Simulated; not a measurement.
## Field-gradient calculation, with input and output: SiO2

- system: SiO2 (18 atoms in the cell)
- method: DFT, r2SCAN, plane-wave PAW, default files, scalar-relativistic, no spin polarisation

It belongs to a series of runs on one base structure; here: functional r2SCAN at the relaxed positions. Figures and captions count atoms from 1; the log counts them from 0 in places.

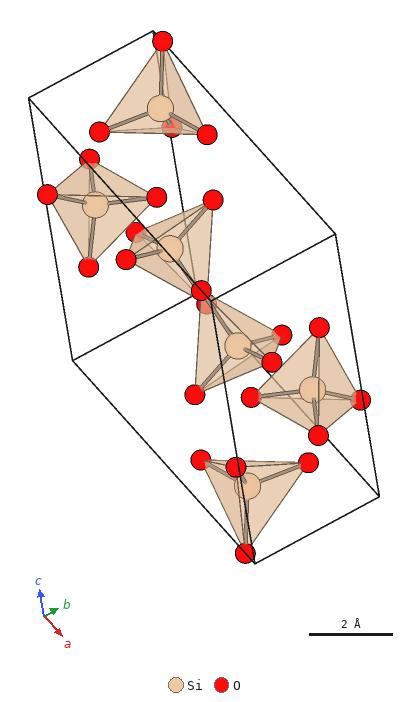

The input geometry (polyhedral view of the cell of the calculation, seen slightly off an axis; polyhedra are completed across the faces of the cell).

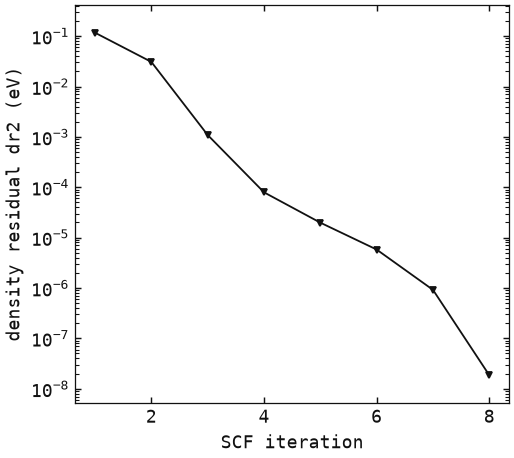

Convergence of the self-consistent field: density residual dr2 against the SCF iteration. The residual falls at every step.

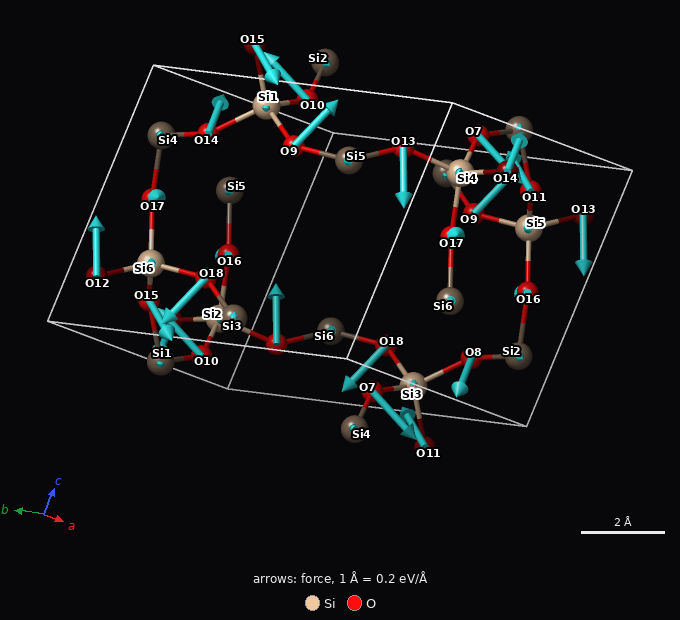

Forces on the atoms as teal arrows (ball-and-stick view of the cell of the calculation, seen at an oblique angle; neighbours outside the cell are drawn fainter; atoms are numbered from 1 in the order of the input). The largest act on all 12 O atoms (0.32 eV/Å). The geometry is not a stationary point of this energy.

These pictures come from the run below.

Input:
```yaml
crystal:
  lattice:
    - [6.2458945477, 3.6060688984, 2.3708512724]
    - [-6.2458945477, 3.6060688984, 2.3708512724]
    - [0.0, -7.2121377969, 2.3708512724]
  atoms:
    - { symbol: Si, position: [0.2116949927, 0.7270198265, 0.9375904278] }
    - { symbol: Si, position: [0.7270198265, 0.9375904278, 0.2116949927] }
    - { symbol: Si, position: [0.7883050073, 0.2729801735, 0.0624095722] }
    - { symbol: Si, position: [0.2729801735, 0.0624095722, 0.7883050073] }
    - { symbol: Si, position: [0.9375904278, 0.2116949927, 0.7270198265] }
    - { symbol: Si, position: [0.0624095722, 0.7883050073, 0.2729801735] }
    - { symbol: O, position: [0.5403651702, 0.2317727105, 0.9806240332] }
    - { symbol: O, position: [0.8374865037, 0.1576143118, 0.201689526] }
    - { symbol: O, position: [0.0193759668, 0.4596348298, 0.7682272895] }
    - { symbol: O, position: [0.4596348298, 0.7682272895, 0.0193759668] }
    - { symbol: O, position: [0.798310474, 0.1625134963, 0.8423856882] }
    - { symbol: O, position: [0.8423856882, 0.798310474, 0.1625134963] }
    - { symbol: O, position: [0.1576143118, 0.201689526, 0.8374865037] }
    - { symbol: O, position: [0.1625134963, 0.8423856882, 0.798310474] }
    - { symbol: O, position: [0.201689526, 0.8374865037, 0.1576143118] }
    - { symbol: O, position: [0.7682272895, 0.0193759668, 0.4596348298] }
    - { symbol: O, position: [0.2317727105, 0.9806240332, 0.5403651702] }
    - { symbol: O, position: [0.9806240332, 0.5403651702, 0.2317727105] }
kpoints:
  mp_grid: { grid: [4, 4, 4] }
scf:
  occupations: { method: fermi_dirac, width: 0.01 }
hamiltonian:
  xc: r2scan
  pseudopotentials: { kind: paw }
output:
  forces: true
  stress: true
  populations: true
  efg: { quadrupole_moments_barn: { O: -0.02558 }, contact_densities: true }
```

Launched with:
```bash
dft run input.yaml --threads 4 --pin off --max-ram 8192MiB --backend cpu --events-out ev --progress --plain --runs-dir out
```

The program's output:
```
Engine: dft, aarch64-unknown-linux-gnu
Pseudopotentials: kind: paw
Pseudopotential: Si, paw, valence charge 4, recommended cutoff 500 eV (meta_gga), Si.paw
Pseudopotential: O, paw, valence charge 6, recommended cutoff 500 eV (meta_gga), O.paw
Functional definition: r2SCAN
  parameter k0 = 0.174
  parameter k1 = 0.065
  parameter a1 = 4.9479
  exchange = r2scan_x(k0 = k0, k1 = k1, a1 = a1)
  correlation = r2scan_c
Crystal: 18 atoms, lattice volume = 320.394 Å³
Basis set: ecut = 500 eV, 8115 PW (Γ), exchange–correlation on 240×240×240 points (64 copies of the dense FFT grid, shifted against one another)
Bands: 66, of which v1, the nominal top of the filled ones, is band 48 counted from 1 (47 counted from 0)
Symmetry: 6 space group operations
Space group: R-3 (ITA 148), of the structure as read, at distance tolerance 6.8e-5 Å
k-points: 14 of 64
Non-local potential: Si, projectors of the file, l = 0: 2, l = 1: 2, l = 2: 2
Non-local potential: O, projectors of the file, l = 0: 2, l = 1: 2, l = 2: 1
PAW form: soft (Blöchl's): semilocal exchange-correlation on the pseudo side does not see the compensation charge
PAW frozen core: Si, regenerated for the run's functional (the file was generated under x = pbe(κ = 0.804, μ = 0.2195149727645171), c = pbe(β = 0.06672455060314922))
PAW frozen core: O, regenerated for the run's functional (the file was generated under x = pbe(κ = 0.804, μ = 0.2195149727645171), c = pbe(β = 0.06672455060314922))
PAW one-centre angular grid: Si, 302 points (default); XC on 160 Gauss nodes
PAW one-centre angular grid: O, 302 points (default); XC on 160 Gauss nodes
Initial density: superposition of atomic densities (neutral atoms: chi_scale 0, normalization atom), corrected by the library's trained network
Initial wavefunctions: pseudopotential atomic-orbital guess
Functional: x = r2scan, c = r2scan; τ floored in thin density (d = 2e-4 eV/Å³)
SCF iter   1: F=—  HF=-10679.730527 eV  |F-HF|=—  |Δ(HF+E_count)|=         —  Δρ=6.03e-3  dr2=1.17e-1  dr2_τ=1.50e0  ethr=1.77e-3  ⟨swp⟩=7.9  Hψ=4849  notcnv=0  defer=24
preconditioner: auto → Resta (q_TF=auto, 2.232 Å⁻¹)  ε∞=2.3  [insulator: Δε(μ)=6.468 eV  Ē_g=17.581 eV  σ=0.010 eV  W_gap=1.00  n_scr=54 (ndim 8)  ℏωp=20.3 eV  f_vac=0.346  D(μ)=0.00/eV (n_scr^D=0)  ε∞_Penn≈2.3  vacuum switching on, ρ_ref=2.2e-2 e/Å³]
SCF iter   2: F=—  HF=-10680.213226 eV  |F-HF|=—  |Δ(HF+E_count)|=   4.83e-1  Δρ=3.91e-3  dr2=3.08e-2  dr2_τ=2.74e-3  ethr=1.21e-4  ⟨swp⟩=3.1  Hψ=1885  notcnv=0  defer=178
SCF iter   3: F=—  HF=-10680.214029 eV  |F-HF|=—  |Δ(HF+E_count)|=   8.03e-4  Δρ=6.10e-4  dr2=1.09e-3  dr2_τ=3.43e-4  ethr=3.20e-5  ⟨swp⟩=4.0  Hψ=1448  notcnv=0  defer=178
SCF iter   4: F=—  HF=-10680.214159 eV  |F-HF|=—  |Δ(HF+E_count)|=   1.30e-4  Δρ=1.98e-4  dr2=7.93e-5  dr2_τ=6.58e-6  ethr=1.14e-6  ⟨swp⟩=3.9  Hψ=1565  notcnv=0  defer=178
SCF iter   5: F=—  HF=-10680.214331 eV  |F-HF|=—  |Δ(HF+E_count)|=   1.71e-4  Δρ=8.16e-5  dr2=1.98e-5  dr2_τ=1.11e-6  ethr=8.26e-8  ⟨swp⟩=2.0  Hψ=1583  notcnv=0  defer=178
SCF iter   6: F=—  HF=-10680.214331 eV  |F-HF|=—  |Δ(HF+E_count)|=   1.80e-7  Δρ=4.30e-5  dr2=5.79e-6  dr2_τ=1.03e-7  ethr=2.06e-8  ⟨swp⟩=2.2  Hψ=1401  notcnv=0  defer=178
SCF iter   7: F=—  HF=-10680.214330 eV  |F-HF|=—  |Δ(HF+E_count)|=   3.86e-7  Δρ=1.72e-5  dr2=9.17e-7  dr2_τ=2.17e-8  ethr=6.03e-9  ⟨swp⟩=3.0  Hψ=1494  notcnv=0  defer=178
SCF iter   8: F=-10680.214330 eV  HF=-10680.214330 eV  |F-HF|=4.77e-9  |Δ(HF+E_count)|=   6.42e-8  Δρ=2.49e-6  dr2=1.85e-8  dr2_τ=6.06e-10  ethr=1.04e-10  ⟨swp⟩=13.8  Hψ=5657  notcnv=0
SCF 1 converged in 8 iterations: F = -10680.214330 eV  dr2 = 1.85e-8
  greatest PAW one-centre occupation: 0.868 electrons in one spin orbital (limit 2), on the O atom at site 14 (counted from 0), in its partial waves of l = 0
SCF converged after 8 iterations
Free energy (F): -10680.214330 eV
Harris-Foulkes:  -10680.214330 eV  (|F-HF|=4.77e-9)
Internal energy: -10680.214330 eV  (E = F + TS)
E sigma→0 (E₀):  -10680.214330 eV
Fermi energy:    2.308979 eV
--- Per-component energies (eV) ---
  E_band       = -764.087026
  E_kinetic    = 2422.144679
  E_local      = -8855.346351  (includes V_loc(G=0)·N_el)
  E_nonlocal   = 705.250584
  E_hartree    = 3462.475064
  E_xc         = -1197.764760
  E_vxc        = -1586.353298  (∫ρ·V_xc dr)
  E_paw        = -5049.768326  (= ΣΔE_a)
  E_vpaw       = -475.436478  (= ΣTr[D̂ρ^β])
  E_aug_tail   = 0.012687  (compensation charges beyond the density's cutoff)
  E_vtau       = 100.695545  (kinetic-family band-sum trace: ∫τ·v_τ [+ j·A + Jᵃ·Aᵃ] dr)
  E_ewald      = -2166.376017
  E_core_change = -0.841889  (= ΣΔE_core)
  E_smearing   = -0.000000  (= −TS)
  E_closure    = -0.000000  (closes the sum)
  Σ components = -10680.214330   (vs F -10680.214330, Δ=0.00e0)
--- Forces (eV/Å), atoms counted from 1 ---
  atom   1  Si     0.00155920     0.02132852    -0.02487302
  atom   2  Si     0.01769144    -0.01201457    -0.02487302
  atom   3  Si    -0.00155920    -0.02132852     0.02487302
  atom   4  Si    -0.01769144     0.01201457     0.02487302
  atom   5  Si    -0.01925064    -0.00931395    -0.02487302
  atom   6  Si     0.01925064     0.00931395     0.02487302
  atom   7  O      0.24186183     0.05632367    -0.19604232
  atom   8  O     -0.10476308    -0.02548140    -0.29671176
  atom   9  O      0.16970865    -0.18129665     0.19604232
  atom  10  O     -0.24186183    -0.05632367     0.19604232
  atom  11  O     -0.07444908     0.07798679     0.29671176
  atom  12  O     -0.03031401    -0.10346819     0.29671176
  atom  13  O      0.03031401     0.10346819    -0.29671176
  atom  14  O      0.10476308     0.02548140     0.29671176
  atom  15  O      0.07444908    -0.07798679    -0.29671176
  atom  16  O      0.07215318     0.23762033     0.19604232
  atom  17  O     -0.07215318    -0.23762033    -0.19604232
  atom  18  O     -0.16970865     0.18129665    -0.19604232
  max |Σ_I F_I| component: 1.11e-16 eV/Å
--- Stress (GPa, compression-positive) ---
       -2.760656      -0.000001       0.000000
        0.000001      -2.760656       0.000000
        0.000000       0.000000      -3.476301
  P = ⅓ Tr σ = -2.9992 GPa (-29.992 kbar)
--- PAW observables at the nuclei: V_zz in 10²¹ V/m², potentials from the cell's mean, atoms counted from 1 ---
  atom   1  Si V_zz =    -0.651254   η = 0.0796   by run symmetry: allowed
            electrostatic potential = -1350.777706 V   contact ρ = 12779.591446 e/Å³
  atom   2  Si V_zz =    -0.651254   η = 0.0796   by run symmetry: allowed
            electrostatic potential = -1350.777706 V   contact ρ = 12779.591441 e/Å³
  atom   3  Si V_zz =    -0.651254   η = 0.0796   by run symmetry: allowed
            electrostatic potential = -1350.777706 V   contact ρ = 12779.591446 e/Å³
  atom   4  Si V_zz =    -0.651254   η = 0.0796   by run symmetry: allowed
            electrostatic potential = -1350.777706 V   contact ρ = 12779.591441 e/Å³
  atom   5  Si V_zz =    -0.651254   η = 0.0796   by run symmetry: allowed
            electrostatic potential = -1350.777706 V   contact ρ = 12779.591441 e/Å³
  atom   6  Si V_zz =    -0.651254   η = 0.0796   by run symmetry: allowed
            electrostatic potential = -1350.777706 V   contact ρ = 12779.591441 e/Å³
  atom   7  O  V_zz =    +9.528465   η = 0.1715   by run symmetry: allowed   C_q = -5.8936 MHz
            electrostatic potential = -616.046456 V   contact ρ = 2148.495453 e/Å³
  atom   8  O  V_zz =    +9.424524   η = 0.2278   by run symmetry: allowed   C_q = -5.8293 MHz
            electrostatic potential = -616.109978 V   contact ρ = 2148.560472 e/Å³
  atom   9  O  V_zz =    +9.528465   η = 0.1715   by run symmetry: allowed   C_q = -5.8936 MHz
            electrostatic potential = -616.046456 V   contact ρ = 2148.495453 e/Å³
  atom  10  O  V_zz =    +9.528465   η = 0.1715   by run symmetry: allowed   C_q = -5.8936 MHz
            electrostatic potential = -616.046456 V   contact ρ = 2148.495453 e/Å³
  atom  11  O  V_zz =    +9.424524   η = 0.2278   by run symmetry: allowed   C_q = -5.8293 MHz
            electrostatic potential = -616.109978 V   contact ρ = 2148.560472 e/Å³
  atom  12  O  V_zz =    +9.424524   η = 0.2278   by run symmetry: allowed   C_q = -5.8293 MHz
            electrostatic potential = -616.109978 V   contact ρ = 2148.560472 e/Å³
  atom  13  O  V_zz =    +9.424524   η = 0.2278   by run symmetry: allowed   C_q = -5.8293 MHz
            electrostatic potential = -616.109978 V   contact ρ = 2148.560472 e/Å³
  atom  14  O  V_zz =    +9.424524   η = 0.2278   by run symmetry: allowed   C_q = -5.8293 MHz
            electrostatic potential = -616.109978 V   contact ρ = 2148.560472 e/Å³
  atom  15  O  V_zz =    +9.424524   η = 0.2278   by run symmetry: allowed   C_q = -5.8293 MHz
            electrostatic potential = -616.109978 V   contact ρ = 2148.560472 e/Å³
  atom  16  O  V_zz =    +9.528465   η = 0.1715   by run symmetry: allowed   C_q = -5.8936 MHz
            electrostatic potential = -616.046456 V   contact ρ = 2148.495453 e/Å³
  atom  17  O  V_zz =    +9.528465   η = 0.1715   by run symmetry: allowed   C_q = -5.8936 MHz
            electrostatic potential = -616.046456 V   contact ρ = 2148.495453 e/Å³
  atom  18  O  V_zz =    +9.528465   η = 0.1715   by run symmetry: allowed   C_q = -5.8936 MHz
            electrostatic potential = -616.046456 V   contact ρ = 2148.495453 e/Å³
--- Band table (eV; the first three rows and the last of 14) ---
  k-point 0: bands = ["-21.1188", "-20.2104", "-20.1999", "-20.1999", "-19.7618", "-19.7618", "-19.1439", "-19.1439", "-19.1297", "-19.1297", "-19.1148", "-19.1038", "-9.1725", "-9.1725", "-8.3238", "-8.3238", "-8.1298", "-6.4784", "-6.3455", "-6.2266", "-6.2266", "-6.0425", "-6.0425", "-5.3388", "-4.2446", "-4.2446", "-3.8117", "-3.3926", "-3.3276", "-3.3276", "-3.0669", "-3.0669", "-2.9362", "-2.6466", "-2.6312", "-2.6312", "-2.3752", "-2.3752", "-2.2796", "-2.0087", "-1.8756", "-1.8756", "-1.5655", "-1.5655", "-1.3118", "-1.2399", "-1.2399", "-1.0423", "5.4906", "8.9256", "8.9256", "9.0068", "9.0605", "9.0605", "9.1210", "9.3881", "9.4301", "9.4301", "10.0369", "10.0543", "10.0543", "10.1653", "10.1653", "10.5246", "10.7013", "10.8049"]
  k-point 1: bands = ["-21.0377", "-20.4345", "-20.2247", "-20.2096", "-19.7297", "-19.5896", "-19.1564", "-19.1451", "-19.1345", "-19.1231", "-19.1220", "-19.1002", "-9.4835", "-9.1969", "-8.3393", "-8.1558", "-7.8311", "-6.4671", "-6.3989", "-6.2667", "-6.2002", "-6.0313", "-5.9446", "-5.4488", "-4.2611", "-4.1876", "-3.8216", "-3.4957", "-3.3812", "-3.3286", "-3.0075", "-2.9892", "-2.9369", "-2.7150", "-2.5923", "-2.5881", "-2.4348", "-2.3848", "-2.3574", "-2.0555", "-1.9638", "-1.8508", "-1.6039", "-1.5068", "-1.2599", "-1.2581", "-1.2155", "-1.0041", "5.9153", "8.2913", "8.6899", "8.7761", "8.9011", "9.0157", "9.0526", "9.4380", "9.4729", "9.6535", "9.8013", "10.0053", "10.2036", "10.2987", "10.4492", "10.8115", "10.8775", "10.9181"]
  k-point 2: bands = ["-20.8736", "-20.6952", "-20.2393", "-20.2172", "-19.6980", "-19.4695", "-19.1719", "-19.1550", "-19.1326", "-19.1305", "-19.1139", "-19.0992", "-9.6799", "-9.2200", "-8.3717", "-8.1612", "-7.3272", "-6.7279", "-6.3218", "-6.2755", "-6.2048", "-5.9930", "-5.7281", "-5.6929", "-4.2802", "-4.1113", "-3.8286", "-3.5484", "-3.4807", "-3.3325", "-3.1219", "-2.9242", "-2.8200", "-2.6295", "-2.6114", "-2.5276", "-2.4710", "-2.4323", "-2.3426", "-2.2846", "-2.0157", "-1.7727", "-1.6724", "-1.4991", "-1.2617", "-1.2141", "-1.0801", "-1.0546", "6.8312", "7.1674", "8.5340", "8.6613", "8.7855", "8.9934", "9.0513", "9.3408", "9.5932", "9.6437", "9.9547", "10.0843", "10.1626", "10.2756", "10.5859", "10.7057", "11.0824", "11.2833"]
  k-point 13: bands = ["-20.7059", "-20.7059", "-20.2276", "-20.2276", "-20.2099", "-19.1990", "-19.1354", "-19.1257", "-19.1257", "-19.1172", "-19.0910", "-19.0910", "-10.3115", "-8.4674", "-8.4674", "-8.3381", "-6.8254", "-6.8254", "-6.2626", "-6.2626", "-6.1715", "-5.9068", "-5.9068", "-5.8619", "-4.3639", "-3.8484", "-3.8484", "-3.6111", "-3.3737", "-3.3737", "-3.1759", "-2.8348", "-2.8348", "-2.7492", "-2.5590", "-2.5590", "-2.4897", "-2.4897", "-2.2699", "-2.1116", "-2.1085", "-2.1085", "-1.9905", "-1.3580", "-1.3580", "-1.1470", "-1.1470", "-0.8776", "7.6973", "7.6973", "7.8986", "8.2188", "8.2884", "8.2884", "9.5033", "9.5033", "9.5982", "9.7066", "10.0298", "10.0298", "10.7931", "10.8475", "10.9586", "10.9586", "11.1902", "11.1902"]
--- Löwdin populations: 18 sites ---
  site symbol       q [e]
     0     Si      2.1278
     1     Si      2.1278
     2     Si      2.1278
     3     Si      2.1278
     4     Si      2.1278
     5     Si      2.1278
     6      O      6.8253
     7      O      6.8265
     8      O      6.8253
     9      O      6.8253
    10      O      6.8265
    11      O      6.8265
    12      O      6.8265
    13      O      6.8265
    14      O      6.8265
    15      O      6.8253
    16      O      6.8253
    17      O      6.8253
  spilling = 0.013777 (of n_electrons = 96.000000)
```

File populations.tsv:
```
# site	symbol	l	j	q
# orbitals = lowdin
# n_electrons = 96.000000
# spilling = 0.013777
0	Si	0_3S	-	0.666055
0	Si	1_3P	-	1.461747
1	Si	0_3S	-	0.666055
1	Si	1_3P	-	1.461747
2	Si	0_3S	-	0.666055
2	Si	1_3P	-	1.461747
3	Si	0_3S	-	0.666055
3	Si	1_3P	-	1.461747
4	Si	0_3S	-	0.666055
4	Si	1_3P	-	1.461747
5	Si	0_3S	-	0.666055
5	Si	1_3P	-	1.461747
6	O	0_2S	-	1.609693
6	O	1_2P	-	5.215598
7	O	0_2S	-	1.612211
7	O	1_2P	-	5.214263
8	O	0_2S	-	1.609693
8	O	1_2P	-	5.215598
9	O	0_2S	-	1.609693
9	O	1_2P	-	5.215598
10	O	0_2S	-	1.612211
10	O	1_2P	-	5.214263
11	O	0_2S	-	1.612211
11	O	1_2P	-	5.214263
12	O	0_2S	-	1.612211
12	O	1_2P	-	5.214263
13	O	0_2S	-	1.612211
13	O	1_2P	-	5.214263
14	O	0_2S	-	1.612211
14	O	1_2P	-	5.214263
15	O	0_2S	-	1.609693
15	O	1_2P	-	5.215598
16	O	0_2S	-	1.609693
16	O	1_2P	-	5.215598
17	O	0_2S	-	1.609693
17	O	1_2P	-	5.215598
```

Results in brief:

```json
{"quantity": "outcome", "value": "converged"}
{"quantity": "space group (tolerance 0.01 Å)", "value": "R-3 (148)"}
{"quantity": "electrons treated", "value": "96"}
{"quantity": "free energy", "value": "−10680.2143 eV"}
{"quantity": "Fermi energy", "value": "2.309 eV"}
{"quantity": "gap on the k-point mesh", "value": "6.37 eV"}
{"quantity": "pressure", "value": "−3.00 GPa"}
{"quantity": "field gradient V_zz (10²¹ V/m²)", "value": "Si −0.65, Si −0.65, Si −0.65, Si −0.65, Si −0.65, Si −0.65, O 9.53, O 9.42 (the first 8 of 18 sites)"}
{"quantity": "largest force (length of the vector)", "value": "0.316 eV/Å"}
{"quantity": "hardware", "value": "4 threads of Arm Neoverse N1, 54 GiB of memory available, shared host"}
{"quantity": "wall time", "value": "34 s (CPU time 2.2 min)"}
{"quantity": "peak memory", "value": "1.7 GiB"}
```
